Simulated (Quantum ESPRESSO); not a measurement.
# Neighbours in BaC₆, shell by shell

BaC₆ in the hexagonal space group P6₃/mmc, a = 4.305 Å and c = 10.392 Å. The picture shows the structure after relaxing cell and atoms with PBEsol with D3(BJ) dispersion in Quantum ESPRESSO.

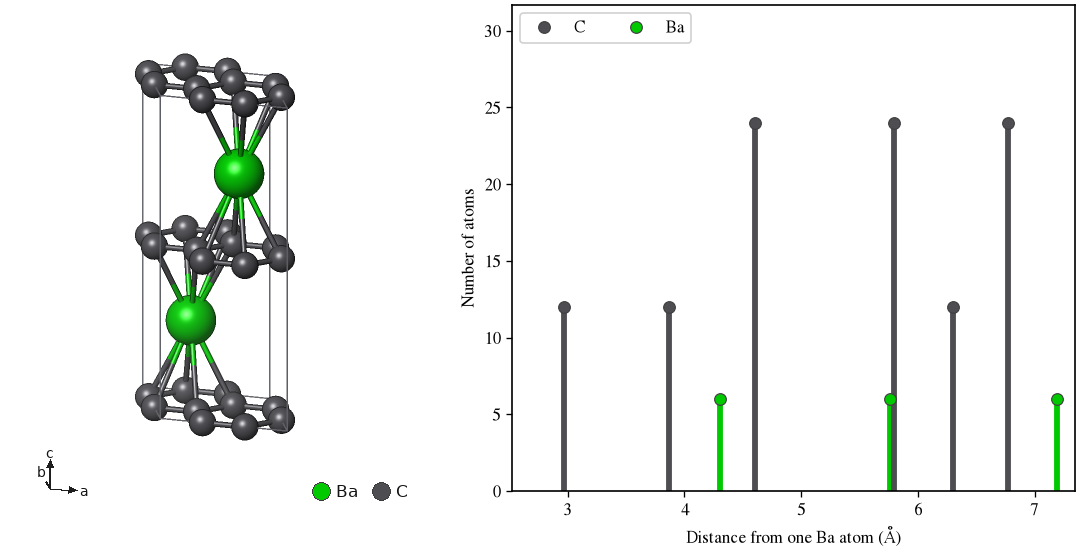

Counting outward from one Ba, the atoms come in shells: 12 C at 2.97 Å, 12 C at 3.87 Å, 6 Ba at 4.31 Å and 24 C at 4.60 Å. These are the distances at which a pair distribution function of the crystal peaks. The nearest other Ba atoms lie 4.31 Å away, 1.45 times as far as the first shell.

| distance (Å) | element | atoms |
| --- | --- | --- |
| 2.968 | C | 12 |
| 3.872 | C | 12 |
| 4.305 | Ba | 6 |
| 4.601 | C | 24 |
| 5.760 | Ba | 6 |
| 5.790 | C | 24 |
| 6.301 | C | 12 |
| 6.774 | C | 24 |
| 7.191 | Ba | 6 |

Run time: 6.1 min on 4 MPI ranks of Arm Neoverse V2, shared host (Quantum ESPRESSO's pw.x, cell relaxation, PBEsol+D3(BJ), BaC6, 14 atoms, k-mesh 9×9×4, cutoff 612.3 eV).

[This study's Quantum ESPRESSO runs used version 7.5.]
